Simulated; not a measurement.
# Single-point calculation, with input and output: Ta

- system: Ta (slab, 16 atoms in the cell)
- method: DFT PBE+D3(BJ), scalar-relativistic, plane waves, PAW, no spin polarisation

The structure derives from an entry of the Crystallography Open Database. It belongs to a series of runs on one base structure; here: the slab alone at its places under the adsorbate. Figures and captions count atoms from 1; the log counts them from 0 in places.

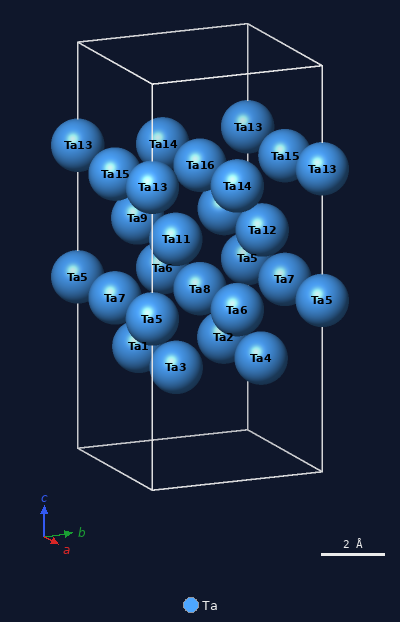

The input geometry (spheres-only view of the cell of the calculation, with the vacuum cut short, seen slightly off an axis; atoms are numbered from 1 in the order of the input).

**Key numbers**

```tsv
quantity	value
outcome	converged
electrons treated	208
free energy	−158908.4738 eV
work function, top face	4.40 eV
work function, bottom face	4.55 eV
Fermi energy	2.534 eV
gap on the k-point mesh	none (metallic)
work function (upper face)	4.40 eV
largest force (length of the vector)	1.121 eV/Å
hardware	4 threads of Arm Neoverse V1, 24 GiB of memory available, shared host
wall time	34 s (CPU time 2.2 min)
peak memory	2.5 GiB
```

Spin–orbit coupling is left out, which matters for Ta.

**The input**
```yaml
crystal:
  lattice:
    - [5.96798124, 0.0, 0.0]
    - [0.0, 5.96798124, 0.0]
    - [0.0, 0.0, 28.0499998446]
  atoms:
    - { symbol: Ta, position: [0.25, 0.25, 0.3208556168] }
    - { symbol: Ta, position: [0.25, 0.75, 0.3208556168] }
    - { symbol: Ta, position: [0.75, 0.25, 0.3208556168] }
    - { symbol: Ta, position: [0.75, 0.75, 0.3208556168] }
    - { symbol: Ta, position: [0.0, 0.0, 0.3960784346] }
    - { symbol: Ta, position: [0.0, 0.5, 0.3960784346] }
    - { symbol: Ta, position: [0.5, 0.0, 0.3960784346] }
    - { symbol: Ta, position: [0.5, 0.5, 0.3960784346] }
    - { symbol: Ta, position: [0.2456032421, 0.2456032421, 0.4726413592] }
    - { symbol: Ta, position: [0.2456032421, 0.7543967579, 0.4726413592] }
    - { symbol: Ta, position: [0.7543967579, 0.2456032421, 0.4726413592] }
    - { symbol: Ta, position: [0.7543967579, 0.7543967579, 0.4726413592] }
    - { symbol: Ta, position: [0.0, 0.0, 0.5518381985] }
    - { symbol: Ta, position: [0.0, 0.5, 0.5425182193] }
    - { symbol: Ta, position: [0.5, 0.0, 0.5425182193] }
    - { symbol: Ta, position: [0.5, 0.5, 0.5421356029] }
basis:
  ecutwfc: 420.0
  fft_grid_basis: typed
kpoints:
  mp_grid: { grid: [5, 5, 1] }
hamiltonian:
  xc: pbe
  dispersion: d3bj
  pseudopotentials: { kind: paw }
scf:
  occupations: { method: gaussian, width: 0.1 }
output:
  forces: true
  eigenvalues: true
  write_density: true
  volumetric_format: npy
efield:
  axis: 3
  dipole_correction: true
  ramp_width: 0.04
```

Launch command:
```bash
dft run input.yaml --threads 4 --pin off --max-ram 8847MiB --backend cpu --events-out ev --progress --plain --runs-dir out
```

**The program's output**
```
Engine: dft, aarch64-unknown-linux-gnu
Pseudopotentials: kind: paw
Pseudopotential: Ta, paw, valence charge 13, recommended cutoff 420 eV (normal), Ta.paw
Functional definition: PBE
  parameter kappa = 0.804
  parameter beta = 0.06672455060314922
  exchange = pbe_x(kappa = kappa, mu = beta*pi^2/3)
  correlation = pbe_c(beta = beta)
Crystal: 16 atoms, lattice volume = 999.051 Å³
Basis set: ecut = 420 eV, 19421 PW (Γ), exchange–correlation on 80×80×384 points (8 copies of the dense FFT grid, shifted against one another)
Bands: 125, of which v1, the nominal top of the filled ones, is band 104 counted from 1 (103 counted from 0)
Symmetry: 8 space group operations
Space group: P4mm (ITA 99), of the structure as read, at distance tolerance 1.0e-4 Å
k-points: 6 of 25
Non-local potential: Ta, projectors of the file, l = 0: 3, l = 1: 2, l = 2: 2, l = 3: 1
PAW form: soft (Blöchl's): semilocal exchange-correlation on the pseudo side does not see the compensation charge
PAW one-centre angular grid: Ta, 590 points (default); XC on 64 Gauss nodes
Initial density: superposition of atomic densities (neutral atoms: chi_scale 0, normalization atom), corrected by the library's trained network
Initial wavefunctions: pseudopotential atomic-orbital guess
Functional: x = pbe(κ = 0.804, μ = 0.2195149727645171), c = pbe(β = 0.06672455060314922)
SCF iter   1: F=—  HF=-158908.507090 eV  |F-HF|=—  |Δ(HF+E_count)|=         —  Δρ=4.72e-3  dr2=1.00e0  ethr=1.77e-3  p=0.012 e·Å  D=2.15e-3 V/Å  ΔV_dip=-0.06 eV  dr2_dipole=1.15e-2  V_vac-E_F(+/−)=4.07/4.13 eV  ⟨swp⟩=12.0  Hψ=3907  notcnv=0
efield: sawtooth ramp at fractional position 0.9163 (placed from the atoms, in the widest stretch of the axis that holds none; the zero of the levels goes with the place), width 0.0400; the density the first Hamiltonian is built on has a dipole p = 0.012 e·Å; the dipole correction subtracts the counter field D = 2.15e-3 V/Å, which shifts the + side's vacuum level by -0.06 eV against the − side's; the planar-averaged density in the ramp window peaks in size at 6.1e-6 e/Å³
preconditioner: auto → LDOS  [metal: Δε(μ)=0.041 eV  Ē_g=3.231 eV  σ=0.100 eV  W_gap=0.23  n_scr=138 (ndim 8)  ℏωp=10.5 eV  f_vac=0.616  D(μ)=14.96/eV (n_scr^D=86)  β→1.0]
SCF iter   2: F=—  HF=-158908.499699 eV  |F-HF|=—  |Δ(HF+E_count)|=   7.39e-3  Δρ=2.22e-3  dr2=6.58e-1  ethr=4.81e-4  p=0.054 e·Å  D=9.86e-3 V/Å  ΔV_dip=-0.28 eV  dr2_dipole=2.75e-2  V_vac-E_F(+/−)=4.48/4.76 eV  ⟨swp⟩=2.5  Hψ=1107  notcnv=0  defer=35
SCF iter   3: F=—  HF=-158908.472934 eV  |F-HF|=—  |Δ(HF+E_count)|=   2.68e-2  Δρ=5.80e-4  dr2=1.06e-2  ethr=3.16e-4  p=0.023 e·Å  D=4.21e-3 V/Å  ΔV_dip=-0.12 eV  dr2_dipole=9.15e-4  V_vac-E_F(+/−)=4.37/4.49 eV  ⟨swp⟩=2.0  Hψ=830  notcnv=0  defer=35
SCF iter   4: F=—  HF=-158908.473734 eV  |F-HF|=—  |Δ(HF+E_count)|=   8.00e-4  Δρ=1.97e-4  dr2=1.23e-3  ethr=5.08e-6  p=0.033 e·Å  D=6.02e-3 V/Å  ΔV_dip=-0.17 eV  dr2_dipole=4.06e-4  V_vac-E_F(+/−)=4.39/4.56 eV  ⟨swp⟩=3.0  Hψ=1030  notcnv=0  defer=35
SCF iter   5: F=—  HF=-158908.473768 eV  |F-HF|=—  |Δ(HF+E_count)|=   3.38e-5  Δρ=6.48e-5  dr2=8.97e-5  ethr=5.91e-7  p=0.029 e·Å  D=5.24e-3 V/Å  ΔV_dip=-0.15 eV  dr2_dipole=1.11e-5  V_vac-E_F(+/−)=4.40/4.55 eV  ⟨swp⟩=2.2  Hψ=957  notcnv=0  defer=35
SCF iter   6: F=—  HF=-158908.473763 eV  |F-HF|=—  |Δ(HF+E_count)|=   4.37e-6  Δρ=2.32e-5  dr2=1.25e-5  ethr=4.31e-8  p=0.030 e·Å  D=5.40e-3 V/Å  ΔV_dip=-0.15 eV  dr2_dipole=3.28e-6  V_vac-E_F(+/−)=4.40/4.55 eV  ⟨swp⟩=2.7  Hψ=1022  notcnv=0  defer=20
SCF iter   7: F=—  HF=-158908.473766 eV  |F-HF|=—  |Δ(HF+E_count)|=   2.70e-6  Δρ=9.47e-6  dr2=1.33e-6  ethr=6.01e-9  p=0.030 e·Å  D=5.38e-3 V/Å  ΔV_dip=-0.15 eV  dr2_dipole=4.07e-7  V_vac-E_F(+/−)=4.40/4.55 eV  ⟨swp⟩=2.0  Hψ=946  notcnv=0  defer=20
SCF iter   8: F=—  HF=-158908.473767 eV  |F-HF|=—  |Δ(HF+E_count)|=   1.11e-6  Δρ=3.33e-6  dr2=3.41e-7  ethr=6.39e-10  p=0.030 e·Å  D=5.37e-3 V/Å  ΔV_dip=-0.15 eV  dr2_dipole=6.26e-8  V_vac-E_F(+/−)=4.40/4.55 eV  ⟨swp⟩=2.5  Hψ=1112  notcnv=0  defer=20
SCF iter   9: F=-158908.473767 eV  HF=-158908.473767 eV  |F-HF|=1.39e-8  |Δ(HF+E_count)|=   1.36e-7  Δρ=9.84e-7  dr2=2.96e-8  ethr=4.81e-11  p=0.030 e·Å  D=5.37e-3 V/Å  ΔV_dip=-0.15 eV  dr2_dipole=3.97e-9  V_vac-E_F(+/−)=4.40/4.55 eV  ⟨swp⟩=28.2  Hψ=3547  notcnv=0
the search or the solves at the SCF's close seem to have found levels that the self-consistency loop had missed (the run counts 1). By its estimate they hold under 1e-12 electrons; where the run keeps them, the occupations were computed again with them
SCF 1 converged in 9 iterations: F = -158908.473767 eV  dr2 = 2.96e-8
  greatest PAW one-centre occupation: 0.999 electrons in one spin orbital (limit 2), on the Ta atom at site 13 (counted from 0), in its partial waves of l = 0
SCF converged after 9 iterations
Free energy (F): -158908.473767 eV
Harris-Foulkes:  -158908.473767 eV  (|F-HF|=1.39e-8)
Internal energy: -158908.394376 eV  (E = F + TS)
E sigma→0 (E₀):  -158908.434071 eV
Entropy (-TS):   -0.079391 eV (-4.962 meV/atom)
Fermi energy:    2.534368 eV
Dipole field:    D = 0.005330 V/Å  (p = 0.029425 e·Å, saw-weighted, corrected)
Work function:   Φ+ = 4.4003 eV   Φ− = 4.5498 eV
Levels:          The Fermi level and band energies are counted from a zero that moves with the ramp; work functions are not
--- Per-component energies (eV) ---
  E_band       = -5141.716160
  E_kinetic    = 5803.931299
  E_local      = -264945.293669  (includes V_loc(G=0)·N_el)
  E_nonlocal   = 226.397012
  E_hartree    = 129399.049031
  E_xc         = -3469.647682
  E_vxc        = -3230.125417  (∫ρ·V_xc dr)
  E_paw        = -134337.426443  (= ΣΔE_a)
  E_vpaw       = -1794.845993  (= ΣTr[D̂ρ^β])
  E_aug_tail   = 0.002497  (compensation charges beyond the density's cutoff)
  E_efield     = 0.000078  (sawtooth field / dipole correction)
  E_vefield    = 0.086132  (∫n·V_field dr)
  E_ewald      = 108421.559955
  E_disp       = -6.966455  (pairwise vdW)
  E_smearing   = -0.079391  (= −TS)
  E_closure    = 0.000000  (closes the sum)
  Σ components = -158908.473767   (vs F -158908.473767, Δ=0.00e0)
--- Forces (eV/Å), atoms counted from 1 ---
  atom   1  Ta     0.02247760     0.02247760     0.74406275
  atom   2  Ta     0.02247760    -0.02247760     0.74406275
  atom   3  Ta    -0.02247760     0.02247760     0.74406275
  atom   4  Ta    -0.02247760    -0.02247760     0.74406275
  atom   5  Ta     0.00000000     0.00000000    -1.12133779
  atom   6  Ta     0.00000000     0.00000000    -0.68979229
  atom   7  Ta     0.00000000     0.00000000    -0.68979229
  atom   8  Ta     0.00000000     0.00000000    -0.55812259
  atom   9  Ta    -0.00443074    -0.00443074     0.21357566
  atom  10  Ta    -0.00443074     0.00443074     0.21357566
  atom  11  Ta     0.00443074    -0.00443074     0.21357566
  atom  12  Ta     0.00443074     0.00443074     0.21357566
  atom  13  Ta     0.00000000     0.00000000    -0.99981294
  atom  14  Ta     0.00000000     0.00000000     0.10569342
  atom  15  Ta     0.00000000     0.00000000     0.10569342
  atom  16  Ta    -0.00000000     0.00000000     0.01703830
  max |Σ_I F_I| component: 1.21e-4 eV/Å
--- Band table (eV; the first three rows and the last of 6) ---
  k-point 0: bands = ["-65.7153", "-65.6222", "-65.6110", "-65.5797", "-65.5797", "-65.5513", "-65.4523", "-65.4522", "-65.2851", "-65.2482", "-65.2434", "-65.2124", "-65.2079", "-65.1955", "-65.1955", "-65.1656", "-32.4413", "-32.4413", "-32.4166", "-32.4039", "-32.3781", "-32.3507", "-32.3499", "-32.3499", "-32.3072", "-32.3072", "-32.3025", "-32.2922", "-32.2922", "-32.2793", "-32.0645", "-32.0623", "-32.0082", "-32.0082", "-31.9396", "-31.9311", "-31.9311", "-31.8416", "-31.8416", "-31.8203", "-31.8163", "-31.8131", "-31.8131", "-31.7794", "-31.7794", "-31.7426", "-31.7404", "-31.7142", "-31.7142", "-31.6897", "-31.6582", "-31.5833", "-31.5613", "-31.5303", "-31.5303", "-31.5260", "-31.5260", "-31.4603", "-31.4585", "-31.4585", "-31.4264", "-31.4165", "-31.3721", "-31.3721", "-5.2148", "-3.7894", "-2.2207", "-1.9406", "-1.9406", "-1.9337", "-1.8996", "-1.8964", "-1.6162", "-1.5832", "-1.0382", "-1.0349", "-0.9346", "-0.9346", "-0.7439", "-0.5927", "-0.5927", "-0.5777", "-0.5465", "-0.0931", "0.5536", "0.5536", "1.1817", "1.3941", "1.3941", "1.3945", "1.4198", "1.6792", "1.6933", "1.7266", "1.7266", "1.8957", "2.2267", "2.2666", "2.2666", "2.2753", "2.3358", "2.3658", "2.5524", "2.5524", "2.7684", "2.7684", "2.7875", "2.8496", "2.8558", "2.8846", "2.8846", "2.8915", "3.0967", "3.0967", "3.6734", "3.7061", "3.7306", "3.7306", "3.8759", "4.0145", "4.0145", "4.1736", "4.6071", "4.6083", "5.0988"]
  k-point 1: bands = ["-65.7150", "-65.6217", "-65.6081", "-65.5827", "-65.5770", "-65.5541", "-65.4528", "-65.4525", "-65.2821", "-65.2500", "-65.2425", "-65.2148", "-65.2069", "-65.1963", "-65.1928", "-65.1683", "-32.4275", "-32.4038", "-32.3970", "-32.3781", "-32.3631", "-32.3374", "-32.3315", "-32.3225", "-32.2938", "-32.2901", "-32.2837", "-32.2774", "-32.2762", "-32.2531", "-32.0875", "-32.0858", "-31.9948", "-31.9827", "-31.9504", "-31.9388", "-31.9272", "-31.9086", "-31.8782", "-31.8363", "-31.8294", "-31.8066", "-31.7889", "-31.7813", "-31.7747", "-31.7735", "-31.7486", "-31.7344", "-31.7116", "-31.6679", "-31.6385", "-31.6007", "-31.5785", "-31.5661", "-31.5360", "-31.5245", "-31.5082", "-31.5024", "-31.4728", "-31.4634", "-31.4426", "-31.4149", "-31.4083", "-31.3739", "-4.9632", "-3.5672", "-2.3417", "-2.0277", "-1.9846", "-1.6978", "-1.6973", "-1.6634", "-1.4675", "-1.4356", "-1.2881", "-0.8339", "-0.7260", "-0.6674", "-0.5861", "-0.5636", "-0.5169", "-0.3229", "-0.3193", "0.0492", "0.5202", "0.5507", "0.9272", "1.0592", "1.0826", "1.2610", "1.4635", "1.5772", "1.6324", "1.6342", "1.7777", "1.8431", "1.9801", "1.9876", "2.2143", "2.2872", "2.3258", "2.3846", "2.4036", "2.4512", "2.6073", "2.6126", "2.6874", "2.7174", "2.9376", "2.9575", "2.9875", "3.1398", "3.1663", "3.2181", "3.5905", "3.7903", "3.8123", "3.8767", "3.8983", "3.9625", "3.9766", "4.0559", "4.3408", "4.3865", "4.7790"]
  k-point 2: bands = ["-65.7145", "-65.6209", "-65.6003", "-65.5906", "-65.5699", "-65.5612", "-65.4536", "-65.4528", "-65.2751", "-65.2570", "-65.2378", "-65.2203", "-65.2038", "-65.1987", "-65.1862", "-65.1749", "-32.3998", "-32.3772", "-32.3535", "-32.3311", "-32.3262", "-32.3236", "-32.3027", "-32.2783", "-32.2677", "-32.2566", "-32.2346", "-32.2321", "-32.2203", "-32.1901", "-32.1080", "-32.0808", "-32.0787", "-32.0142", "-31.9874", "-31.9836", "-31.9358", "-31.9066", "-31.8774", "-31.8763", "-31.8372", "-31.8162", "-31.7894", "-31.7893", "-31.7879", "-31.7768", "-31.7671", "-31.7239", "-31.7033", "-31.6771", "-31.6347", "-31.6183", "-31.5993", "-31.5897", "-31.5663", "-31.5601", "-31.5558", "-31.5110", "-31.4977", "-31.4923", "-31.4730", "-31.4413", "-31.3915", "-31.3799", "-4.2670", "-3.2932", "-3.0021", "-2.3802", "-1.5846", "-1.3477", "-1.1917", "-1.1606", "-1.1311", "-1.0815", "-1.0615", "-0.7102", "-0.5720", "-0.4830", "-0.4631", "-0.4321", "-0.1225", "0.1852", "0.2033", "0.3667", "0.4052", "0.4805", "0.5339", "0.5491", "0.5772", "1.0784", "1.0799", "1.2450", "1.4158", "1.5990", "1.6711", "1.7190", "1.8341", "1.8344", "1.8509", "1.9290", "2.0852", "2.1953", "2.2446", "2.5767", "2.6367", "2.7931", "2.8196", "2.9112", "2.9838", "3.1732", "3.1783", "3.2443", "3.3444", "3.3763", "3.4113", "3.4453", "3.4877", "3.5979", "3.6568", "3.9836", "3.9903", "4.0445", "4.0857", "4.2221", "4.3123"]
  k-point 5: bands = ["-65.7138", "-65.6196", "-65.5898", "-65.5804", "-65.5804", "-65.5713", "-65.4542", "-65.4542", "-65.2666", "-65.2478", "-65.2459", "-65.2308", "-65.1982", "-65.1913", "-65.1909", "-65.1824", "-32.3661", "-32.2919", "-32.2538", "-32.2493", "-32.2346", "-32.2312", "-32.2210", "-32.2096", "-32.1900", "-32.1858", "-32.1654", "-32.1654", "-32.1619", "-32.1429", "-32.1313", "-32.1102", "-32.0675", "-32.0166", "-32.0115", "-31.9958", "-31.9920", "-31.9866", "-31.9821", "-31.9672", "-31.9340", "-31.9078", "-31.8832", "-31.8348", "-31.8204", "-31.7973", "-31.7542", "-31.7175", "-31.6978", "-31.6648", "-31.6527", "-31.6479", "-31.6351", "-31.5956", "-31.5771", "-31.5608", "-31.5305", "-31.5286", "-31.5090", "-31.5018", "-31.4962", "-31.4948", "-31.4796", "-31.4487", "-3.3741", "-2.5133", "-2.4882", "-2.1413", "-1.8670", "-1.4794", "-1.4631", "-0.7813", "-0.6659", "-0.3992", "-0.3550", "-0.3319", "-0.2657", "-0.0106", "0.0429", "0.0936", "0.2464", "0.4115", "0.4898", "0.5851", "0.6317", "0.7646", "0.8311", "0.9034", "0.9053", "0.9708", "1.0127", "1.0174", "1.1263", "1.1414", "1.2004", "1.3314", "1.4302", "1.5004", "1.5522", "1.6067", "1.7486", "1.7722", "1.7996", "2.0676", "2.4938", "2.6454", "2.7181", "2.7484", "2.7724", "2.8612", "2.9121", "2.9184", "3.0166", "3.0993", "3.1525", "3.1729", "3.3397", "3.4778", "3.5373", "3.7160", "3.7559", "3.9734", "4.0046", "4.0818", "4.1678"]
```

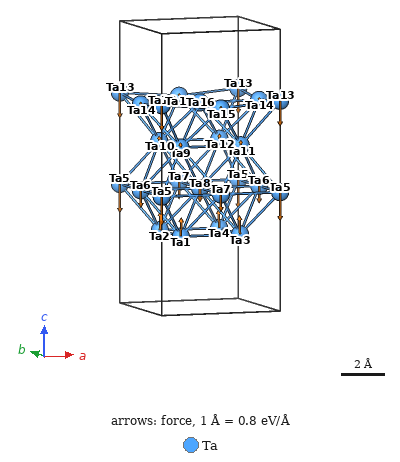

Forces on the atoms as orange arrows (ball-and-stick view of the cell of the calculation, with the vacuum cut short, seen slightly off an axis; atoms are numbered from 1 in the order of the input); the smallest are left out. The largest act on Ta5 (1.12 eV/Å); Ta13 (1.00 eV/Å); Ta1, Ta2, Ta3, Ta4 (0.74 eV/Å); Ta6, Ta7 (0.69 eV/Å), among others. The geometry is not a stationary point of this energy.

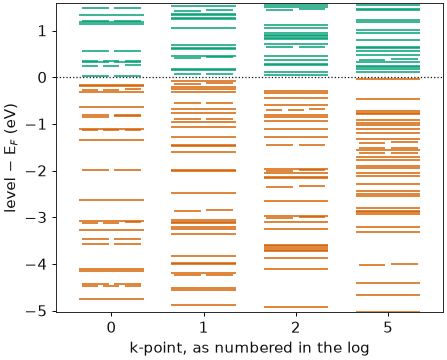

Kohn–Sham levels near the Fermi level (dotted) at the few k-points that the log prints; levels within 0.02 eV of each other stand side by side. The system is metallic on the full mesh.
